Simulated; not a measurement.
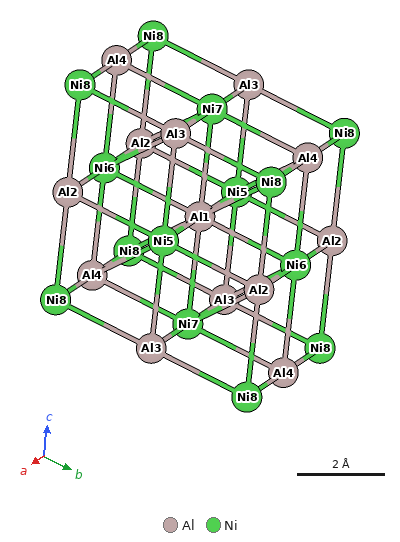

The structure as given in the input (ball-and-stick view of the cell of the calculation, seen slightly off an axis; atoms are numbered from 1 in the order of the input). An atom can appear more than once, as a periodic image. Near neighbours in the periodic cell (some may lie outside the picture): Al has 8 Ni at 2.51 Å; Ni has 8 Al at 2.51 Å.

Run report: AlNi, geometry relaxation (part 1 of 2)

AlNi (Pm-3m, 8 atoms in the cell), computed with DFT PBE, scalar-relativistic, plane waves, PAW, spin-polarised.

The structure derives from a Materials Project entry. It belongs to a series of runs on one base structure; here: 0 of 4 Ni sites taken by Cu, cell and atoms relaxed. Figures and captions count atoms from 1; the log counts them from 0 in places.

**What the program printed**
```
Engine: dft, x86_64-unknown-linux-gnu
Pseudopotentials: kind: paw
Pseudopotential: Al, paw, valence charge 3, recommended cutoff 420 eV (normal), Al.paw
Pseudopotential: Ni, paw, valence charge 18, recommended cutoff 420 eV (normal), Ni.paw
Functional definition: PBE
  parameter kappa = 0.804
  parameter beta = 0.06672455060314922
  exchange = pbe_x(kappa = kappa, mu = beta*pi^2/3)
  correlation = pbe_c(beta = beta)
Crystal: 8 atoms, lattice volume = 96.860 Å³
Basis set: ecut = 420 eV, 1865 PW (Γ), exchange–correlation on 72×72×72 points (8 copies of the dense FFT grid, shifted against one another)
Bands: 56, of which v1, the nominal top of the filled ones, is band 42 counted from 1 (41 counted from 0)
Symmetry: 192 space group operations
Space group: Pm-3m (ITA 221), of the structure as read, at distance tolerance 4.6e-5 Å
Magnetic group: BNS 221.92 (UNI 1594), of the structure as read, at distance tolerance 4.6e-5 Å
k-points: 29 of 512
Non-local potential: Al, projectors of the file, l = 0: 2, l = 1: 2, l = 2: 1
Non-local potential: Ni, projectors of the file, l = 0: 3, l = 1: 2, l = 2: 3, l = 3: 1
PAW form: soft (Blöchl's): semilocal exchange-correlation on the pseudo side does not see the compensation charge
PAW one-centre angular grid: Al, 110 points (default); XC on 64 Gauss nodes
PAW one-centre angular grid: Ni, 590 points (default); XC on 64 Gauss nodes
Initial density: superposition of atomic densities (chi_scale 0.1, normalization cell)
Starting moments: Σ|m| = 8 μB on 4 of 8 sites
Initial wavefunctions: pseudopotential atomic-orbital guess
Functional: x = pbe(κ = 0.804, μ = 0.2195149727645171), c = pbe(β = 0.06672455060314922)
SCF iter   1: F=—  HF=-25505.337921 eV  |F-HF|=—  |Δ(HF+E_count)|=         —  Δρ=1.01e-1 (↑1.01e-1 ↓5.42e-2)  dr2=3.04e0  dr2_m=4.72e0  M=3.711 μB ∫|m|=5.101 μB  β_m=0.30  ethr=3.10e-3  ⟨swp⟩=7.3  Hψ=13579  notcnv=0  defer=11
Mixer restart at iter 1: flushing history
preconditioner: auto → Kerker (q_TF=auto, 2.664 Å⁻¹)  [metal: Δε(μ)=0.022 eV  Ē_g=8.101 eV  σ=0.100 eV  W_gap=0.12  n_scr=42 (ndim 8)  ℏωp=27.2 eV  f_vac=0.000  D(μ)=3.48/eV (n_scr^D=18)]
spin=Collinear: Kerker preconditioning applied to the charge; magnetization (m = ρ↑ − ρ↓) channel mixes plain (no charge-response kernel on spin).
SCF iter   2: F=—  HF=-25505.604732 eV  |F-HF|=—  |Δ(HF+E_count)|=   2.67e-1  Δρ=8.67e-2 (↑5.59e-2 ↓8.67e-2)  dr2=1.21e0  dr2_m=4.36e0  M=3.106 μB ∫|m|=4.177 μB  β_m=0.60  ethr=3.10e-3  ⟨swp⟩=2.0  Hψ=5258  notcnv=0  defer=317
SCF iter   3: F=—  HF=-25510.580986 eV  |F-HF|=—  |Δ(HF+E_count)|=    4.98e0  Δρ=6.91e-2 (↑4.76e-2 ↓6.91e-2)  dr2=9.48e-1  dr2_m=2.97e0  M=2.085 μB ∫|m|=3.074 μB  β_m=0.27  ethr=1.44e-3  ⟨swp⟩=2.7  Hψ=5467  notcnv=0  defer=322
SCF iter   4: F=—  HF=-25512.792502 eV  |F-HF|=—  |Δ(HF+E_count)|=    2.21e0  Δρ=4.92e-2 (↑3.19e-2 ↓4.92e-2)  dr2=6.38e-1  dr2_m=1.43e0  M=1.614 μB ∫|m|=2.168 μB  β_m=0.72  ethr=1.13e-3  ⟨swp⟩=2.4  Hψ=4792  notcnv=0  defer=338
SCF iter   5: F=—  HF=-25513.982052 eV  |F-HF|=—  |Δ(HF+E_count)|=    1.19e0  Δρ=2.22e-2 (↑2.22e-2 ↓7.71e-3)  dr2=4.67e-1  dr2_m=5.03e-2  M=0.219 μB ∫|m|=0.263 μB  β_m=0.86  ethr=7.59e-4  ⟨swp⟩=3.0  Hψ=5988  notcnv=0  defer=338
SCF iter   6: F=—  HF=-25514.049467 eV  |F-HF|=—  |Δ(HF+E_count)|=   6.74e-2  Δρ=2.25e-2 (↑1.41e-2 ↓2.25e-2)  dr2=8.95e-1  dr2_m=1.70e-2  M=-0.253 μB ∫|m|=0.326 μB  β_m=0.93  ethr=5.56e-4  ⟨swp⟩=2.0  Hψ=4271  notcnv=0  defer=360
SCF iter   7: F=—  HF=-25514.119830 eV  |F-HF|=—  |Δ(HF+E_count)|=         —  Δρ=3.67e-3 (↑3.26e-3 ↓3.67e-3)  dr2=1.07e-3  dr2_m=1.05e-2  M=-0.020 μB ∫|m|=0.042 μB  β_m=0.93  ethr=5.56e-4  ⟨swp⟩=2.0  Hψ=4966  notcnv=0  defer=360
Mixer restart at iter 7: flushing history
SCF iter   8: F=—  HF=-25514.120852 eV  |F-HF|=—  |Δ(HF+E_count)|=   1.02e-3  Δρ=2.61e-3 (↑2.61e-3 ↓1.07e-3)  dr2=6.99e-3  dr2_m=5.91e-4  M=-0.005 μB ∫|m|=0.013 μB  β_m=0.96  ethr=1.27e-6  ⟨swp⟩=2.0  Hψ=6232  notcnv=0  defer=358
SCF iter   9: F=—  HF=-25514.127794 eV  |F-HF|=—  |Δ(HF+E_count)|=   6.94e-3  Δρ=4.17e-3 (↑3.70e-3 ↓4.17e-3)  dr2=3.45e-2  dr2_m=5.08e-5  M=-0.001 μB ∫|m|=0.005 μB  β_m=0.65  ethr=1.27e-6  ⟨swp⟩=2.7  Hψ=6415  notcnv=0  defer=358  recentre
SCF iter  10: F=—  HF=-25514.119384 eV  |F-HF|=—  |Δ(HF+E_count)|=   8.41e-3  Δρ=8.06e-5 (↑6.33e-5 ↓8.06e-5)  dr2=1.27e-5  dr2_m=1.94e-6  M=0.000 μB ∫|m|=0.002 μB  β_m=0.82  ethr=1.27e-6  ⟨swp⟩=2.1  Hψ=6136  notcnv=0  defer=358
SCF iter  11: F=—  HF=-25514.119380 eV  |F-HF|=—  |Δ(HF+E_count)|=   3.98e-6  Δρ=7.93e-5 (↑7.93e-5 ↓7.52e-5)  dr2=1.64e-5  dr2_m=1.53e-8  M=0.000 μB ∫|m|=0.000 μB  β_m=0.91  ethr=1.51e-8  ⟨swp⟩=2.0  Hψ=4778  notcnv=0  defer=358
SCF iter  12: F=—  HF=-25514.119376 eV  |F-HF|=—  |Δ(HF+E_count)|=   3.84e-6  Δρ=2.05e-5 (↑2.05e-5 ↓1.77e-5)  dr2=8.45e-7  dr2_m=1.89e-9  M=-0.000 μB ∫|m|=0.000 μB  β_m=0.96  ethr=1.51e-8  ⟨swp⟩=2.0  Hψ=4179  notcnv=0  defer=358
SCF iter  13: F=—  HF=-25514.119376 eV  |F-HF|=—  |Δ(HF+E_count)|=   1.39e-7  Δρ=1.58e-5 (↑1.30e-5 ↓1.58e-5)  dr2=5.09e-7  dr2_m=1.93e-9  M=0.000 μB ∫|m|=0.000 μB  β_m=0.98  ethr=1.01e-9  ⟨swp⟩=1.0  Hψ=3248  notcnv=0  defer=358
SCF iter  14: F=—  HF=-25514.119376 eV  |F-HF|=—  |Δ(HF+E_count)|=   3.18e-8  Δρ=1.33e-6 (↑8.75e-7 ↓1.33e-6)  dr2=3.90e-9  dr2_m=5.66e-11  M=0.000 μB ∫|m|=0.000 μB  β_m=0.99  ethr=6.06e-10  ⟨swp⟩=2.0  Hψ=4028  notcnv=0  defer=358
SCF iter  15: F=-25514.119376 eV  HF=-25514.119376 eV  |F-HF|=5.82e-11  |Δ(HF+E_count)|=  3.13e-10  Δρ=1.45e-7 (↑1.34e-7 ↓1.45e-7)  dr2=8.55e-11  dr2_m=1.62e-13  M=-0.000 μB ∫|m|=0.000 μB  ethr=4.64e-12  ⟨swp⟩=8.3  Hψ=13079  notcnv=0
WARN: the starting moments were not kept: the SCF closed with an absolute magnetisation of 7.9e-7 μB, where they sum to 8 μB in size (4 sites). That is at most 0.1 of that sum. Measured as dr2_m measures the in/out step, that magnetisation stands 8.9e-14 eV from none, at or under the dr2_threshold of 1.0e-7 eV: it is no larger than a step whose dr2_m would equal this threshold. The system may hold no moment; this SCF shows only that its start led to no more than that. To try another start: raise the starting moments (crystal.atoms[].spin, magnetization.per_species, magnetization.initial_magnetization, or on a non-collinear deck that types none of these the spinor_matrix: blocks that start its atoms; where the total moment is fixed, keep their sum and leave initial_magnetization as it is; typed ones take the place of any that the run laid by itself, positive ones on a crystal's lanthanoids without a Hubbard term where scf.initial_density.shell_occupations: [] is typed) or, if the notice of its spin-set hold's release reads "site moments contracting" or "site moments show no strong build", lengthen the hold (scf.mixing.spin_hold: { on: { confirm: 4 } }). Each may lead to a state that holds a moment. A second SCF, from the converged charge density, with the starting moments and any scf.initial_density.shell_occupations laid on it anew, would have followed, and was not run: the deck does not ask for one (magnetization.retry_lost_moments is false, the default). To let it run, set magnetization.retry_lost_moments: true and run the deck again, where that key's refused combinations let it; where memory then withholds it, that run's warning says so.
SCF 1 converged in 15 iterations: F = -25514.119376 eV  dr2 = 8.55e-11
  greatest PAW one-centre occupation: 1.001 electrons in one spin orbital (limit 2), on the Ni atom at site 7 (counted from 0), in its partial waves of l = 1
relax step   1: F+E_penalty+E_count = -25514.11937622 eV  Δ(F+E_penalty+E_count) = +0.000e0 eV  max|allowed force component| = 7.905e-29 eV/Å  Δτ_max = 0.0000 Å  P = +0.008 GPa  Ω = 96.860 Å³  (15 SCF iters, dr2 threshold 1.00e-7 eV, accepted)
Initial density: handed on by an earlier stage of this run
Starting moments: Σ|m| = 8 μB on 4 of 8 sites; this step starts from the density that it was given
Initial wavefunctions: pseudopotential atomic-orbital guess (no wavefunctions were taken with the density)
iter 1 solved again at ethr=5.23e-8 eV; its pass at ethr=3.10e-3 eV (dr2=4.40e-5 eV) is discarded
SCF iter   1: F=—  HF=-25514.119376 eV  |F-HF|=—  |Δ(HF+E_count)|=         —  Δρ=1.49e-7 (↑1.49e-7 ↓1.39e-7)  dr2=3.67e-11  dr2_m=1.15e-13  M=-0.000 μB ∫|m|=0.000 μB  β_m=0.65  ethr=5.23e-8  ⟨swp⟩=3.0  Hψ=21665  notcnv=0
eigensolver tolerance schedule: the retry pair's looser diagonalisation over-reported the residual by 1196062.27 of it (diagonalisation noise at an unbounded share of the residual, at the tolerance the schedule requests for it); recorded, not acted on — ethr = c·dr2/N_el stays at c = 1.0e-1
preconditioner: auto → Kerker (q_TF=auto, 2.038 Å⁻¹)  [metal: Δε(μ)=0.041 eV  Ē_g=8.169 eV  σ=0.100 eV  W_gap=0.23  n_scr=12 (ndim 8)  ℏωp=27.2 eV  f_vac=0.000  D(μ)=4.35/eV (n_scr^D=42)]
spin=Collinear: Kerker preconditioning applied to the charge; magnetization (m = ρ↑ − ρ↓) channel mixes plain (no charge-response kernel on spin).
SCF iter   2: F=—  HF=-25514.119376 eV  |F-HF|=—  |Δ(HF+E_count)|=   5.04e-7  Δρ=2.64e-7 (↑2.43e-7 ↓2.64e-7)  dr2=1.74e-10  dr2_m=1.08e-13  M=-0.000 μB ∫|m|=0.000 μB  β_m=0.30  ethr=1.00e-12  ⟨swp⟩=3.1  Hψ=7322  notcnv=0
SCF iter   3: F=-25514.119376 eV  HF=-25514.119376 eV  |F-HF|=4.00e-11  |Δ(HF+E_count)|=  3.64e-11  Δρ=1.19e-7 (↑1.07e-7 ↓1.19e-7)  dr2=4.92e-11  dr2_m=7.59e-14  M=-0.000 μB ∫|m|=0.000 μB  ethr=1.00e-12  ⟨swp⟩=4.5  Hψ=10961  notcnv=0
the starting moments were not kept: the SCF closed with an absolute magnetisation of 5.6e-7 μB, where they sum to 8 μB in size (4 sites). That is at most 0.1 of that sum. Measured as dr2_m measures the in/out step, that magnetisation stands 6.3e-14 eV from none, at or under the dr2_threshold of 7.2e-10 eV: it is no larger than a step whose dr2_m would equal this threshold.
SCF 2 converged in 3 iterations: F = -25514.119376 eV  dr2 = 4.92e-11
relax step   2: F+E_penalty+E_count = -25514.11937622 eV  Δ(F+E_penalty+E_count) = -1.819e-11 eV  max|allowed force component| = 1.159e-28 eV/Å  Δτ_max = 0.0000 Å  P = +0.008 GPa  Ω = 96.860 Å³  stress off target by 7.93e-3 GPa  SCF on the basis re-selected at this cell (its energy is not comparable with the rows above)  (3 SCF iters)
```

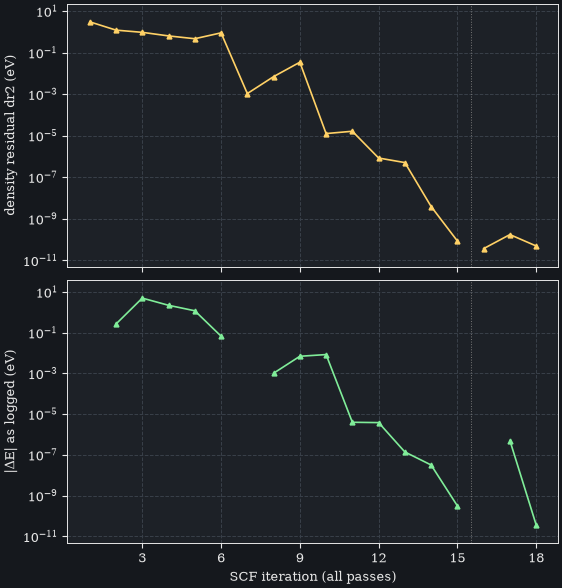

Convergence of the self-consistent field: density residual dr2 and size of the energy change against the SCF iteration. The dotted lines part the SCF passes of the relaxation: geometry steps, rejected trials and re-solves on a re-selected basis. The passes take 15 and 3 iterations.

```
basis re-selected at this cell: Δ(F+E_penalty+E_count) = -1.819e-11 eV, ΔP = -0.000 GPa vs the last step (what re-selecting the basis moved, of the pressure what is left beyond the Pulay correction that the steps carried, after the strain that the cell walked since its last selection, with what the two solves' SCF thresholds leave and, on support functions, any second-order correction that the steps lacked; it is no measure of the basis error at this ecutwfc). This SCF's stress stands 7.93e-3 GPa from its target on what of the cell is left free (relax.cell.stress_tol is 1.50e-1 GPa) and its largest allowed force component is 1.16e-28 eV/Å (relax.f_tol is 1.50e-2 eV/Å): within both
SCF converged after 3 iterations
Magnetization: -0.0000 μB (42.0000 up, 42.0000 down)
Absolute magnetization: 0.0000 μB (∫|ρ↑−ρ↓|, with the PAW one-centre terms)
Spin contamination: 0.0000 ħ² per cell (⟨S²⟩ above its minimum at these occupations)
Per-site moments (μB) at R_I (Å): [(-8.043444202135235e-9, 1.0335150831174098), (-8.043444044112284e-9, 1.0335150831174098), (-8.043444195439613e-9, 1.0335150831174098), (-8.043444019477857e-9, 1.0335150831174098), (4.0855693432897274e-8, 1.0335150831174098), (4.0855693325323276e-8, 1.0335150831174098), (4.0855693371963736e-8, 1.0335150831174098), (4.085569333057846e-8, 1.0335150831174098)]
Free energy (F): -25514.119376 eV
Harris-Foulkes:  -25514.119376 eV  (|F-HF|=4.00e-11)
Internal energy: -25514.097635 eV  (E = F + TS)
E sigma→0 (E₀):  -25514.108506 eV
Entropy (-TS):   -0.021741 eV (-2.718 meV/atom)
Fermi energy:    13.764680 eV
--- Per-component energies (eV) ---
  E_band       = -1359.664089
  E_kinetic    = 1242.353075
  E_local      = -17857.441485  (includes V_loc(G=0)·N_el)
  E_nonlocal   = 2591.135997
  E_hartree    = 7683.188526
  E_xc         = -504.281125
  E_vxc        = -561.417371  (∫ρ·V_xc dr)
  E_paw        = -8401.690538  (= ΣΔE_a)
  E_vpaw       = -2140.672151  (= ΣTr[D̂ρ^β])
  E_aug_tail   = 0.001945  (compensation charges beyond the density's cutoff)
  E_ewald      = -10267.364030
  E_smearing   = -0.021741  (= −TS)
  E_closure    = 0.000000  (closes the sum)
  Σ components = -25514.119376   (vs F -25514.119376, Δ=0.00e0)
```

The PBE cell relaxation behind this (8 atoms in its input) took 36 s of wall time on one thread of virtual AMD Turin (Zen 5), with a peak memory of 0.6 GiB. The command was `dft run input.yaml --threads 1 --pin off --max-ram 2560MiB --backend cpu --events-out ev --progress --plain --runs-dir out`. The host was shared with other jobs. The program was a development build.
